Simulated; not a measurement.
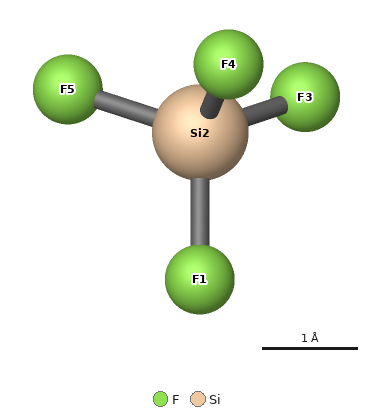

Figure 1. The structure (ball-and-stick view, seen at an oblique angle; atoms are numbered from 1 in the order of the input). Bond lengths as drawn: F–Si 1.56 Å.

# Run report: SiF$_{4}$, single-point calculation

System: SiF$_{4}$.
Method: RKS PBE-D4/def2-TZVPP.

The geometry comes from this level: PBE0-D4/def2-TZVP.

## Input file
```yaml
crystal:
  periodic: [false, false, false]
  atoms:
    - {symbol: F, position_ang: [-0.355324, -1.016620, 1.397663]}
    - {symbol: Si, position_ang: [-1.669801, -0.709977, 0.612071]}
    - {symbol: F, position_ang: [-1.852284, 0.835883, 0.485310]}
    - {symbol: F, position_ang: [-2.887705, -1.316628, 1.378851]}
    - {symbol: F, position_ang: [-1.583813, -1.342871, -0.813108]}
basis:
  gaussian: {orbitals: def2-TZVPP}
hamiltonian: {xc: pbe, dispersion: d4}
```

Machine: 4 CPU threads, shared host.

Run as:
```bash
dft run in.yaml --threads 4 --pin off --events-out ev --progress --plain --max-ram 41984MiB --backend cpu
```

## Log
```
Functional definition: PBE
  name "PBE"
  cite "Perdew, Burke & Ernzerhof, Phys. Rev. Lett. 77, 3865 (1996) doi:10.1103/PhysRevLett.77.3865"
  parent pbe
  parameter kappa = 0.804
  parameter beta = 0.06672455060314922
  exchange = pbe_x(kappa = kappa, mu = beta*pi^2/3)
  correlation = pbe_c(beta = beta)
912 factors; their error is unknown
mean field evaluation 1: about -18738.1696 eV, gradient 6.5e1 eV
mean field evaluation 2: about -18724.9282 eV, gradient 1.2e2 eV
mean field evaluation 4: about -18743.4548 eV, gradient 1.0e0 eV
mean field evaluation 8: about -18743.4365 eV, gradient 7.8e-2 eV
mean field -18743.43646086 eV, -688.8085851792 hartree, gradient 6.4e-5 eV, S^2 0.000000; 0 other end points of the search recorded, 0 dependent functions left out
reference -18743.43648904 eV, -688.8085862146 hartree; 25, 25 occupied and 141, 141 virtual orbitals, 912 factors
Total energy: -18743.52288679 eV, -688.8117612733 hartree
```

## Key numbers

| quantity | value |
| --- | --- |
| outcome | converged |
| total energy | −18743.5229 eV |
| mean-field energy | −18743.4365 eV |
| dispersion energy | −0.0864 eV |
| SCF solution under orbital rotations | stable |
| wall time | 0.88 s (CPU time 1.9 s) |
| peak memory | 0.75 GiB |

Hardware used: 4 threads of AMD EPYC 7R13. The machine was shared with other jobs. The program was a development build.
